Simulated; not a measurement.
# Band structure of ZnO

A slab with the composition ZnO, 15.3 Å thick, with a = 3.249 Å and b = 5.206 Å in the plane. The bands below were taken from a PBE calculation by the program (a plane-wave cutoff of 420 eV and 10 × 6 × 1 k-points). Dots are the computed points. Zero is the top of the valence band.

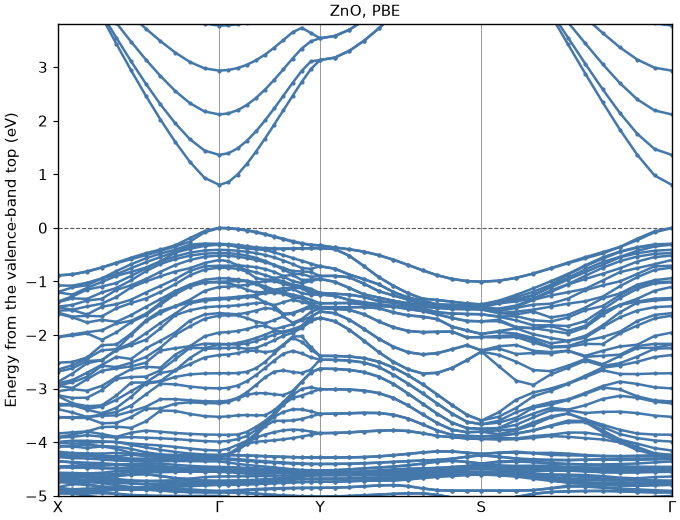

Both band edges lie at Γ on this path. The smallest gap on the path, 0.80 eV, is a vertical one to within 0.01 eV. PBE as a rule gives too small a gap, so the measured one is probably larger.

| point | highest filled (eV) | lowest empty (eV) | difference (eV) |
| --- | --- | --- | --- |
| X | −0.89 | 4.82 | 5.71 |
| Γ | 0.00 | 0.80 | 0.80 |
| Y | −0.33 | 3.13 | 3.46 |
| S | −1.01 | 5.07 | 6.07 |

Some of these levels lie outside the frame of the plot.

Run time: 2.2 min on 4 threads of AMD EPYC 9R14 (Zen 4), shared host (SCF, fields at the nuclei and bands, PBE, ZnO, 24 atoms, k-mesh 10×6×1, cutoff 420 eV).
